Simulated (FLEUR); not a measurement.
# CrCuO2: which magnetic order is lowest, part 3 of 3

Aim: find out whether CrCuO2 carries moments, and which collinear order costs least.

FLEUR MaX-R8.1; PBEsol with U = 4.4 eV, J = 0.9 eV on Cr d and U = 6.9 eV, J = 0.9 eV on Cu d; all-electron FLAPW, Dirac cores, scalar-relativistic bands.

So far, largest spin moment in the muffin-tin sphere (μB): step 2 (order 1, typed as ferro ++) 2.86; step 3 (start 2: antiferro q=(0,1/2,1/2) +-+-) 2.81.

## (4) Order 3, typed as antiferro q=(0,0,1/2) +-+-

Another pattern of signs weighs the neighbour shells otherwise.

The cell is doubled to 8 atoms to hold this order. The mesh is halved along the doubled vector, so that both cells sample the same points. The k list default-1 (kpts.xml, not shown) is a Γ-centred 8×8×4 mesh. The seed on Cu dies away in this run, so the pattern is judged on the other seeded atoms.

Contents of inp.xml:

```
<?xml version="1.0" encoding="UTF-8" standalone="no"?>
<fleurInput fleurInputVersion="0.39">
   <comment>
      CrCuO2
   </comment>
   <calculationSetup>
      <cutoffs Kmax="4.4" Gmax="13.2" GmaxXC="13.2" numbands="0"/>
      <scfLoop itmax="130" minDistance="0.0001" maxIterBroyd="15" imix="Anderson" alpha="0.05" precondParam="0.0" spinf="2.0" sdNocoIR="T"/>
      <coreElectrons ctail="T" frcor="F" kcrel="0" coretail_lmax="0"/>
      <xcFunctional name="PBEs" relativisticCorrections="F"/>
      <magnetism jspins="2"/>
      <soc l_soc="F" theta="0.0" phi="0.0" spav="F"/>
      <expertModes spex="0" secvar="F"/>
      <geometryOptimization l_f="F" forcealpha="1.0" forcemix="BFGS" epsdisp="0.00001" epsforce="0.00001"/>
      <ldaU l_linMix="F" mixParam="0.05" spinf="1.0"/>
   </calculationSetup>
   <cell>
      <bzIntegration valenceElectrons="74.0" mode="hist" fermiSmearingEnergy="0.00110248">
         <kPointListSelection listName="default-1"/>
         <xi:include xmlns:xi="http://www.w3.org/2001/XInclude" href="kpts.xml"> </xi:include>
      </bzIntegration>
      <xi:include xmlns:xi="http://www.w3.org/2001/XInclude" href="sym.xml"> </xi:include>
      <bulkLattice scale="1.0">
         <bravaisMatrix>
            <row-1>    2.8094558294428196     1.6220400793972072    10.7714389102200006</row-1>
            <row-2>   -2.8094558294428196     1.6220400793972072    10.7714389102200006</row-2>
            <row-3>    0.0000000000000000    -6.4881603175888287    21.5428778204400011</row-3>
         </bravaisMatrix>
      </bulkLattice>
   </cell>
   <atomSpecies>
      <species name="Chromium (3.000" element="Cr" atomicNumber="24">
         <mtSphere radius="2.44" gridPoints="807" logIncrement="0.015"/>
         <atomicCutoffs lmax="10" lnonsphr="8"/>
         <electronConfig flipSpins="F">
            <coreConfig>(1s1/2) (2s1/2) (2p1/2) (2p3/2)</coreConfig>
            <valenceConfig>(3s1/2) (3p1/2) (3p3/2) (4s1/2) (3d3/2) (3d5/2)</valenceConfig>
            <stateOccupation state="(4s1/2)" spinUp="0.5" spinDown="0.5"/>
            <stateOccupation state="(3d3/2)" spinUp="1.0" spinDown="1.0"/>
            <stateOccupation state="(3d5/2)" spinUp="3.0" spinDown="0.0"/>
         </electronConfig>
         <energyParameters s="4" p="4" d="3" f="4"/>
         <ldaU l="2" U="4.4" J="0.9" l_amf="F"/>
         <lo type="SCLO" l="0" n="3" eDeriv="0"/>
         <lo type="SCLO" l="1" n="3" eDeriv="0"/>
      </species>
      <species name="Chromium (-3.000" element="Cr" atomicNumber="24">
         <mtSphere radius="2.44" gridPoints="807" logIncrement="0.015"/>
         <atomicCutoffs lmax="10" lnonsphr="8"/>
         <electronConfig flipSpins="F">
            <coreConfig>(1s1/2) (2s1/2) (2p1/2) (2p3/2)</coreConfig>
            <valenceConfig>(3s1/2) (3p1/2) (3p3/2) (4s1/2) (3d3/2) (3d5/2)</valenceConfig>
            <stateOccupation state="(4s1/2)" spinUp="0.5" spinDown="0.5"/>
            <stateOccupation state="(3d3/2)" spinUp="1.0" spinDown="1.0"/>
            <stateOccupation state="(3d5/2)" spinUp="0.0" spinDown="3.0"/>
         </electronConfig>
         <energyParameters s="4" p="4" d="3" f="4"/>
         <ldaU l="2" U="4.4" J="0.9" l_amf="F"/>
         <lo type="SCLO" l="0" n="3" eDeriv="0"/>
         <lo type="SCLO" l="1" n="3" eDeriv="0"/>
      </species>
      <species name="Copper (Cu1.001" element="Cu" atomicNumber="29">
         <mtSphere radius="2.17" gridPoints="717" logIncrement="0.017"/>
         <atomicCutoffs lmax="8" lnonsphr="6"/>
         <electronConfig flipSpins="F">
            <coreConfig>(1s1/2) (2s1/2) (2p1/2) (2p3/2) (3s1/2) (3p1/2) (3p3/2)</coreConfig>
            <valenceConfig>(4s1/2) (3d3/2) (3d5/2)</valenceConfig>
            <stateOccupation state="(4s1/2)" spinUp="1.0" spinDown="0.0"/>
         </electronConfig>
         <energyParameters s="4" p="4" d="3" f="4"/>
         <ldaU l="2" U="6.9" J="0.9" l_amf="F"/>
      </species>
      <species name="Copper (Cu-1.001" element="Cu" atomicNumber="29">
         <mtSphere radius="2.17" gridPoints="717" logIncrement="0.017"/>
         <atomicCutoffs lmax="8" lnonsphr="6"/>
         <electronConfig flipSpins="F">
            <coreConfig>(1s1/2) (2s1/2) (2p1/2) (2p3/2) (3s1/2) (3p1/2) (3p3/2)</coreConfig>
            <valenceConfig>(4s1/2) (3d3/2) (3d5/2)</valenceConfig>
            <stateOccupation state="(4s1/2)" spinUp="0.0" spinDown="1.0"/>
         </electronConfig>
         <energyParameters s="4" p="4" d="3" f="4"/>
         <ldaU l="2" U="6.9" J="0.9" l_amf="F"/>
      </species>
      <species name="Oxygen (O)" element="O" atomicNumber="8">
         <mtSphere radius="1.23" gridPoints="407" logIncrement="0.026"/>
         <atomicCutoffs lmax="6" lnonsphr="4"/>
         <electronConfig flipSpins="F">
            <coreConfig>(1s1/2)</coreConfig>
            <valenceConfig>(2s1/2) (2p1/2) (2p3/2)</valenceConfig>
            <stateOccupation state="(2p1/2)" spinUp="0.666667" spinDown="0.666667"/>
            <stateOccupation state="(2p3/2)" spinUp="1.333333" spinDown="1.333333"/>
         </electronConfig>
         <energyParameters s="2" p="2" d="3" f="4"/>
      </species>
   </atomSpecies>
   <atomGroups>
      <atomGroup species="Chromium (3.000">
         <relPos label="                   1">1.000/2.000 1.000/2.000 1.000/4.000</relPos>
         <force calculate="T" relaxXYZ="TTT"/>
      </atomGroup>
      <atomGroup species="Chromium (-3.000">
         <relPos label="                   2">1.000/2.000 1.000/2.000 -1.000/4.000</relPos>
         <force calculate="T" relaxXYZ="TTT"/>
      </atomGroup>
      <atomGroup species="Copper (Cu1.001">
         <relPos label="                   3">.0000000000 .0000000000 .0000000000</relPos>
         <force calculate="T" relaxXYZ="TTT"/>
      </atomGroup>
      <atomGroup species="Copper (Cu-1.001">
         <relPos label="                   4">.0000000000 .0000000000 1.000/2.000</relPos>
         <force calculate="T" relaxXYZ="TTT"/>
      </atomGroup>
      <atomGroup species="Oxygen (O)">
         <relPos label="                   5">.1079200000 .1079200000 .0539600000</relPos>
         <force calculate="T" relaxXYZ="TTT"/>
      </atomGroup>
      <atomGroup species="Oxygen (O)">
         <relPos label="                   6">.1079200000 .1079200000 -.4460400000</relPos>
         <force calculate="T" relaxXYZ="TTT"/>
      </atomGroup>
      <atomGroup species="Oxygen (O)">
         <relPos label="                   7">-.1079200000 -.1079200000 .4460400000</relPos>
         <force calculate="T" relaxXYZ="TTT"/>
      </atomGroup>
      <atomGroup species="Oxygen (O)">
         <relPos label="                   8">-.1079200000 -.1079200000 -.0539600000</relPos>
         <force calculate="T" relaxXYZ="TTT"/>
      </atomGroup>
   </atomGroups>
   <output dos="F" band="F" slice="F">
      <bandDOS minEnergy="-.5*Htr" maxEnergy="0.5*Htr" sigma="0.015" storeEVData="T"/>
      <plotting iplot="0" polar="F">
         <plot TwoD="T" vec1="  1.0  0.0  0.0" vec2="  0.0  1.0  0.0" vec3="  0.0  0.0  1.0" zero="  0.0  0.0  0.0" file="plot"/>
      </plotting>
      <moessbauerParams electricFieldGradient="F" isomerShift="F" coreHyperfine="F" valenceHyperfine="F"/>
   </output>
</fleurInput>
```

Contents of crystal.txt:

```
CrCuO2
&input film=F cartesian=F /
1.48670000000  0.85834664520  5.70000000000
-1.48670000000  0.85834664520  5.70000000000
0.00000000000  -3.43338658080  11.40000000000
1.8897261246
1.0 1.0 1.0

8
24 0.50000000000  0.50000000000  0.25000000000 : 3.000
24 0.50000000000  0.50000000000  0.75000000000 : -3.000
29 0.00000000000  0.00000000000  0.00000000000 : 1.001
29 0.00000000000  0.00000000000  0.50000000000 : -1.001
8 0.10792000000  0.10792000000  0.05396000000
8 0.10792000000  0.10792000000  0.55396000000
8 0.89208000000  0.89208000000  0.44604000000
8 0.89208000000  0.89208000000  0.94604000000

&kpt div1=8 div2=8 div3=4 gamma=T /
```

On the command line:

```
> OMP_NUM_THREADS=1 inpgen -f crystal.txt > inpgen.log  # inp.xml is then edited as shown
> OMP_NUM_THREADS=1 mpirun -n 4 fleur_MPI > fleur.log
```

Output:

```text
[banner, memory and clock lines left out]
Welcome to FLEUR        (www.flapw.de)
      MaX-Release 8.1          (www.max-centre.eu)

 ========== k-point set info ==========
 Selected k-point list: default-1
 k-point list type: mesh
 0 x 0 x 0
 Number of k points: 80

 [... set-up left out ...]
 no density matrix found ... skipping LDA+U
 Reset of history
 Iteration:     1   Distance:      43.95916046 me/bohr^3
 Iteration:     2   Distance:      33.08981557 me/bohr^3
 Iteration:     3   Distance:      28.69444866 me/bohr^3
 Iteration:     4   Distance:      16.15242935 me/bohr^3
[...]
(-0.00001,-0.00038) (-0.00006,+0.00000) (+0.00004,+0.00006) (+0.95185,+0.00000) (-0.00007,+0.00000)
               (+0.00001,+0.00000) (-0.00001,+0.00038) (-0.00005,+0.00001) (-0.00007,+0.00000) (+0.93574,+0.00000)
            </densityMatrixFor>
            <densityMatrixFor spin="2" atomType="4" uIndex="4" l="2" U="6.90000000" J="0.90000000">
               (+0.93574,+0.00000) (+0.00007,+0.00000) (-0.00005,-0.00001) (+0.00001,+0.00038) (+0.00001,+0.00000)
               (+0.00007,+0.00000) (+0.95185,+0.00000) (-0.00004,+0.00006) (-0.00006,+0.00000) (+0.00001,-0.00038)
[... rest left out ...]
```

It took 8 min on 4 MPI ranks of AMD EPYC 9R45, shared host; peak memory 1.1 GiB.

Spin moment in the muffin-tin sphere by atom:

| atom | spin moment in the muffin-tin sphere (μB) |
| --- | --- |
| Cr1 | 2.81 |
| Cr2 | -2.81 |
| Cu3 | 0.00 |
| Cu4 | 0.00 |
| O5 | 0.00 |
| O6 | 0.00 |
| O7 | 0.00 |
| O8 | 0.00 |

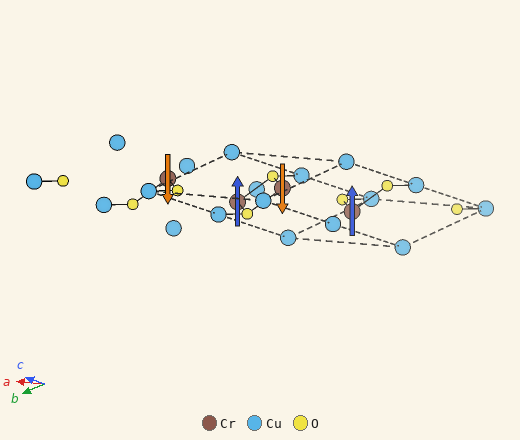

Spin moment in the muffin-tin sphere as arrows, the longest 2.81 μB. Up and down stand for the sign. Arrows give size and sign along the axis of quantisation, drawn up and down the page. The two directions have two colours. Bonds to atoms that aren't drawn are left out. 2×1×1 cells are drawn. Some periodic images of atoms are drawn too.

Read from the output:

* free energy: -155290.6801 eV
* program's band gap on this mesh (in a metal only a level spacing): 2.516 eV
* magnetization: 0 μB
* final state: antiferromagnetic

It lies 3.53 meV a seeded atom under the first start, and its largest moment is 2.81 μB against 2.86 μB.

## (5) The states side by side

Free energies are divided by the number of seeded atoms, so that cells of unlike size compare. The count holds Cu, whose seed died away. Wavevectors q in the names are fractions of the primitive cell's reciprocal vectors.

Orders:

| start | final state | typed order kept | energy over the lowest (meV a seeded atom) | largest sphere moment (μB) | net moment (μB a primitive cell) | mesh matched | CPU time (s) |
| --- | --- | --- | --- | --- | --- | --- | --- |
| ferro ++ | ferromagnetic | yes | 3.693 | 2.861 | 3 | yes | 192 |
| antiferro q=(0,1/2,1/2) +-+- | antiferromagnetic | yes | 0 | 2.814 | 0 | yes | 2406 |
| antiferro q=(0,0,1/2) +-+- | antiferromagnetic | yes | 0.1643 | 2.815 | 0 | yes | 1912 |

## (6) What came out

| Quantity | Value |
| --- | --- |
| lowest state found | antiferromagnetic (typed antiferro q=(0,1/2,1/2) +-+-) |
| largest site spin moment | 2.81 μB |
| next finished state | antiferromagnetic, 0.164 meV a seeded atom higher |

What this shows: The lowest state found is antiferromagnetic, reached from the start antiferro q=(0,1/2,1/2) +-+-, with moments up to 2.81 μB. The two lowest states lie so close that the mesh, the functional or spin–orbit coupling could swap them. Only 3 starts were tried; other patterns of signs, canted and longer-period orders were not.

[Logs and program files are shortened in this print: banners, set-up blocks, solver, clock and traceback lines can be left out without a mark of their own.]

[Logs are printed without paths, hosts, clocks, repeated set-up lines and the standing remarks that a program may print on its own settings, such as how far it seeks lower states.]

[Hosts, paths, dates, database ids (printed as entryN), source tags and the programs' standing remarks are cut or masked in the printed files.]

[Where a cell is said to come from a database of computed structures, the database is the Materials Project.]
